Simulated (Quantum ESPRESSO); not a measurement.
## NaNiO2: parallel and opposed starts

Aim: find out which collinear order of NaNiO2 costs least.

Method: PBEsol with U = 6 eV on Ni d (ortho-atomic projectors); plane waves with GBRV 1.5 PBEsol potentials, no spin-orbit coupling, in Quantum ESPRESSO 7.5.

Experimental background.

For NaNiO2, monoclinic Jahn-Teller distorted layered structure (30 g polycrystalline, solid-state synthesis in O2), “Ordering and Spin Waves in NaNiO2 : A Stacked Quantum Ferromagnet” (2004, arxiv:cond-mat/0409727) gives, by neutron diffraction: moment (ordered moment per Ni, approximate) about 1 μB [only stated as consistent with modelling of very weak magnetic Bragg peaks; no refined …].

### Step 1. The structure

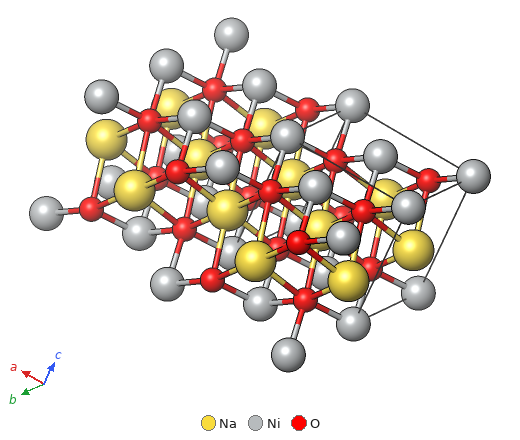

The starting structure, seen from a free direction (sodium yellow, nickel light grey, oxygen red). 2×2×1 cells are drawn. This picture shows the conventional cell, with its axes. Some periodic images of atoms are drawn too.

The cell comes from the Crystallography Open Database.

### Step 2. Run 1, typed as ferro +

The signs are those of the starting moments on the seeded atoms, the atoms that are given a moment.

File pw.in:

```
&CONTROL
  calculation = 'scf'
  prefix = 'pwscf'
  outdir = './tmp'
  pseudo_dir = './pseudo'
  disk_io = 'nowf'
/
&SYSTEM
  ibrav = 0
  nat = 4
  ntyp = 3
  ecutwfc = 40
  ecutrho = 280
  nbnd = 29
  occupations = 'smearing'
  smearing = 'fd'
  degauss = 0.00367493
  nspin = 2
  starting_magnetization(1) = 0
  starting_magnetization(2) = 0.1111
  starting_magnetization(3) = 0
/
&ELECTRONS
  conv_thr = 8d-09
  electron_maxstep = 150
  mixing_beta = 0.3
/
ATOMIC_SPECIES
Na     22.9898 na_pbesol_v1.5.uspp.F.UPF
Ni     58.6934 ni_pbesol_v1.4.uspp.F.UPF
O      15.9990 o_pbesol_v1.2.uspp.F.UPF
CELL_PARAMETERS angstrom
   2.6650000000   -1.4300000000    0.0000000000
   2.6650000000    1.4300000000    0.0000000000
  -1.9576592612    0.0000000000    5.2359975379
ATOMIC_POSITIONS crystal
Na      0.5000000000    0.5000000000    0.5000000000
Ni      0.0000000000    0.0000000000    0.0000000000
O       0.2780000000    0.2780000000    0.7950000000
O       0.7220000000    0.7220000000    0.2050000000
K_POINTS automatic
8 8 4 0 0 0
HUBBARD {ortho-atomic}
U Ni-3d 6.0000
```

Command:

```sh
> OMP_NUM_THREADS=1 mpirun -n 4 pw.x -nk 4 -in pw.in > pw.out
```

Log:

```text
Program PWSCF v.7.5 starts

     Message from routine setup:
     using ibrav=0 with symmetry is DISCOURAGED, use correct ibrav instead

     K-points division:     npool     =       4
     Subspace diagonalization in iterative solution of the eigenvalue problem:

     G-vector sticks info
     --------------------
     sticks:   dense  smooth     PW     G-vecs:    dense   smooth      PW
     Sum         613     343    117                21345     9199    1841

     Using Slab Decomposition

     bravais-lattice index     =            0
     lattice parameter (alat)  =       5.7153  a.u.
     unit-cell volume          =     269.3142 (a.u.)^3
     number of atoms/cell      =            4
     number of atomic types    =            3
     number of electrons       =        39.00
     number of Kohn-Sham states=           29
     kinetic-energy cutoff     =      40.0000  Ry
     charge density cutoff     =     280.0000  Ry
     scf convergence threshold =      8.0E-09
     mixing beta               =       0.3000
     number of iterations used =            8  plain     mixing
     Exchange-correlation= SLA  PW   PSX  PSC
                           (   1   4  10   8   0   0   0)
     Hubbard projectors: ortho-atomic
     Hubbard parameters of DFT+U (Dudarev formulation) in eV:
     U(Ni-3d) =  6.0000

     Internal variables: lda_plus_u =T, lda_plus_u_kind = 0

     Internal variables: orbital_resolved =F, hub_pot_fix =F, apply_U = F

     celldm(1)=   5.715328  celldm(2)=   0.000000  celldm(3)=   0.000000
     celldm(4)=   0.000000  celldm(5)=   0.000000  celldm(6)=   0.000000

     crystal axes: (cart. coord. in units of alat)
               a(1) = (   0.881160  -0.472818   0.000000 )
               a(2) = (   0.881160   0.472818   0.000000 )
               a(3) = (  -0.647284   0.000000   1.731239 )

     reciprocal axes: (cart. coord. in units 2 pi/alat)
               b(1) = (  0.567434 -1.057490  0.212155 )
               b(2) = (  0.567434  1.057490  0.212155 )
               b(3) = ( -0.000000  0.000000  0.577621 )

     PseudoPot. # 1 for Na read from file:
     na_pbesol_v1.5.uspp.F.UPF
     Pseudo is Ultrasoft, Zval =  9.0
     Generated by new atomic code, or converted to UPF format
     Using radial grid of  819 points,  5 beta functions with:
                l(1) =   0
                l(2) =   0
                l(3) =   1
                l(4) =   1
                l(5) =   2
     Q(r) pseudized with  8 coefficients,  rinner =    1.250   1.250   1.250
                                                       1.250   1.250

     PseudoPot. # 2 for Ni read from file:
     ni_pbesol_v1.4.uspp.F.UPF
     Pseudo is Ultrasoft + core correction, Zval = 18.0
     Generated by new atomic code, or converted to UPF format
     Using radial grid of  865 points,  6 beta functions with:
                l(1) =   0
                l(2) =   0
                l(3) =   1
                l(4) =   1
                l(5) =   2
                l(6) =   2
     Q(r) pseudized with 10 coefficients,  rinner =    0.980   0.980   0.980
                                                       0.980   0.980

     PseudoPot. # 3 for O  read from file:
     o_pbesol_v1.2.uspp.F.UPF
     Pseudo is Ultrasoft + core correction, Zval =  6.0
     Generated by new atomic code, or converted to UPF format
     Using radial grid of  737 points,  5 beta functions with:
                l(1) =   0
                l(2) =   0
                l(3) =   1
                l(4) =   1
                l(5) =   2
     Q(r) pseudized with  8 coefficients,  rinner =    0.900   0.900   0.900
                                                       0.900   0.900

     atomic species   valence    mass     pseudopotential
     Na                9.00    22.98980     Na( 1.00)
     Ni               18.00    58.69340     Ni( 1.00)
     O                 6.00    15.99900     O ( 1.00)

     Starting magnetic structure
     atomic species   magnetization
     Na              0.000
     Ni              0.111
     O               0.000

      4 Sym. Ops., with inversion, found

   Cartesian axes

     site n.     atom                  positions (alat units)
         1        Na     tau(   1) = (   0.5575183   0.0000000   0.8656197  )
         2        Ni     tau(   2) = (   0.0000000   0.0000000   0.0000000  )
         3        O      tau(   3) = (  -0.0246656  -0.0000000   1.3763353  )
         4        O      tau(   4) = (   1.1397022  -0.0000000   0.3549041  )

     number of k points=    78  Fermi-Dirac smearing, width (Ry)=  0.0037
                       cart. coord. in units 2pi/alat
        k(    1) = (   0.0000000   0.0000000   0.0000000), wk =   0.0039062
        k(    2) = (   0.0000000   0.0000000   0.1444052), wk =   0.0078125
        k(    3) = (   0.0000000   0.0000000  -0.2888104), wk =   0.0039062
        k(    4) = (   0.0709292   0.1321863   0.0265193), wk =   0.0156250
        k(    5) = (   0.0709292   0.1321863   0.1709246), wk =   0.0156250
        [... 73 further k-points ...]

     Dense  grid:    21345 G-vectors     FFT dimensions: (  32,  32,  60)

     Smooth grid:     9199 G-vectors     FFT dimensions: (  24,  24,  45)

     Check: negative core charge=   -0.000009
     Generating pointlists ...
     new r_m :   0.3125 (alat units)  1.7858 (a.u.) for type    1
     new r_m :   0.2662 (alat units)  1.5212 (a.u.) for type    2
     new r_m :   0.2662 (alat units)  1.5212 (a.u.) for type    3

     Initial potential from superposition of free atoms

     starting charge      36.9936, renormalised to      39.0000

     STARTING HUBBARD OCCUPATIONS:

     =================== HUBBARD OCCUPATIONS ===================
     ------------------------ ATOM    2 ------------------------
     Tr[ns(  2)] (up, down, total) =   5.00000  3.00000  8.00000
     Atomic magnetic moment for atom   2 =   2.00000
     [... lines left out ...]
     Number of occupied Hubbard levels =    8.0000

     Atomic wfc used for Hubbard projectors are orthogonalized

     Starting wfcs are   26 randomized atomic wfcs +    3 random wfcs

     Self-consistent Calculation

     iteration #  1     ecut=    40.00 Ry     beta= 0.30
     Davidson diagonalization with overlap
     ethr =  1.00E-02,  avg # of iterations =  5.4

     =================== HUBBARD OCCUPATIONS ===================
     ------------------------ ATOM    2 ------------------------
     Tr[ns(  2)] (up, down, total) =   4.61497  1.40404  6.01901
     Atomic magnetic moment for atom   2 =   3.21093
     [... lines left out ...]
     Number of occupied Hubbard levels =    6.0190

     total energy              =    -499.71023391 Ry
     estimated scf accuracy    <      10.96335998 Ry

     total magnetization       =     3.31 Bohr mag/cell
     absolute magnetization    =     3.38 Bohr mag/cell

     iteration #  2     ecut=    40.00 Ry     beta= 0.30
     Davidson diagonalization with overlap
     ethr =  1.00E-02,  avg # of iterations =  2.5

     total energy              =    -501.61284290 Ry
     estimated scf accuracy    <       7.13741452 Ry

     total magnetization       =     0.87 Bohr mag/cell
     absolute magnetization    =     0.87 Bohr mag/cell

     iteration #  3     ecut=    40.00 Ry     beta= 0.30
     Davidson diagonalization with overlap
     ethr =  1.00E-02,  avg # of iterations =  1.9

     total energy              =    -502.38047655 Ry
     estimated scf accuracy    <       0.71785511 Ry

     total magnetization       =     2.97 Bohr mag/cell
     absolute magnetization    =     2.98 Bohr mag/cell

     [... further iterations left out ...]

     iteration # 17     ecut=    40.00 Ry     beta= 0.30
     Davidson diagonalization with overlap
     ethr =  1.06E-09,  avg # of iterations =  2.0

     total energy              =    -502.57470261 Ry
     estimated scf accuracy    <       0.00000019 Ry

     total magnetization       =     1.00 Bohr mag/cell
     absolute magnetization    =     1.47 Bohr mag/cell

     iteration # 18     ecut=    40.00 Ry     beta= 0.30
     Davidson diagonalization with overlap
     ethr =  4.82E-10,  avg # of iterations =  1.1

     total energy              =    -502.57470294 Ry
     estimated scf accuracy    <       0.00000007 Ry

     total magnetization       =     1.00 Bohr mag/cell
     absolute magnetization    =     1.46 Bohr mag/cell

     iteration # 19     ecut=    40.00 Ry     beta= 0.30
     Davidson diagonalization with overlap
     ethr =  1.85E-10,  avg # of iterations =  1.7

     total energy              =    -502.57470316 Ry
     estimated scf accuracy    <          8.8E-09 Ry

     total magnetization       =     1.00 Bohr mag/cell
     absolute magnetization    =     1.46 Bohr mag/cell

     iteration # 20     ecut=    40.00 Ry     beta= 0.30
     Davidson diagonalization with overlap
     ethr =  2.25E-11,  avg # of iterations =  1.5

     Magnetic moment per site  (integrated on atomic sphere of radius R)
     atom   1 (R=0.312)  charge=  7.9743  magn=  0.0010
     atom   2 (R=0.266)  charge= 15.2700  magn=  1.1280
     atom   3 (R=0.266)  charge=  5.3052  magn= -0.0773
     atom   4 (R=0.266)  charge=  5.3052  magn= -0.0773

     End of self-consistent calculation

     =================== HUBBARD OCCUPATIONS ===================
     ------------------------ ATOM    2 ------------------------
     Tr[ns(  2)] (up, down, total) =   4.66605  3.50666  8.17272
     Atomic magnetic moment for atom   2 =   1.15939
     [... lines left out ...]
     Number of occupied Hubbard levels =    8.1727

     Number of k-points >= 100: set verbosity='high' to print the bands.

     the Fermi energy is     8.6140 ev

!    total energy              =    -502.57470324 Ry
     estimated scf accuracy    <          3.4E-09 Ry
     smearing contrib. (-TS)   =      -0.00015099 Ry
     internal energy E=F+TS    =    -502.57455224 Ry

     The total energy is F=E-TS. E is the sum of the following terms:
     one-electron contribution =    -345.25387757 Ry
     hartree contribution      =     191.07815458 Ry
     xc contribution           =     -63.67215873 Ry
     ewald contribution        =    -284.86759724 Ry
     Hubbard energy            =       0.14092671 Ry

     total magnetization       =     1.00 Bohr mag/cell
     absolute magnetization    =     1.46 Bohr mag/cell

     convergence has been achieved in  20 iterations

=------------------------------------------------------------------------------=
   JOB DONE.
=------------------------------------------------------------------------------=
```

It took 45 s on 4 MPI ranks of Arm Neoverse V1, shared host; peak memory 0.4 GiB; 3 min of CPU time.

Spin moment in the atom's sphere by atom:

| atom | spin moment in the atom's sphere (μB) |
| --- | --- |
| Na1 | 0.00 |
| Ni2 | 1.13 |
| O3 | -0.08 |
| O4 | -0.08 |

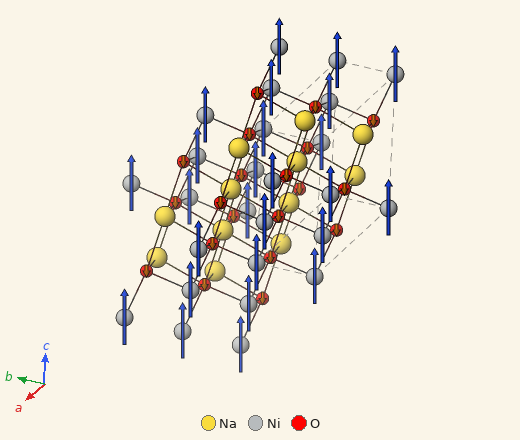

Spin moment in the atom's sphere as arrows, the longest 1.13 μB. Up and down stand for the sign. Arrows give size and sign along the axis of quantisation, drawn up and down the page. Each arrow also spans its atom, so small moments look longer than they are. The two directions have two colours. 2×2×1 conventional cells are drawn. Some periodic images of atoms are drawn too.

Numbers from this step:

| Property | Result |
| --- | --- |
| smearing term TS | 0.002054 eV |
| magnetization | 1 μB |
| absolute magnetization | 1.464 μB |
| final state | ferromagnetic |

[end of part 1 of 3]

[Logs and program files are shortened in this print: banners, set-up blocks, solver, clock and traceback lines can be left out without a mark of their own.]

[Logs are printed without paths, hosts, clocks, repeated set-up lines and the standing remarks that a program may print on its own settings, such as how far it seeks lower states.]

[Hosts, paths, dates, database ids (printed as entryN), source tags and the programs' standing remarks are cut or masked in the printed files.]

[Where a cell is said to come from a database of computed structures, the database is the Materials Project.]
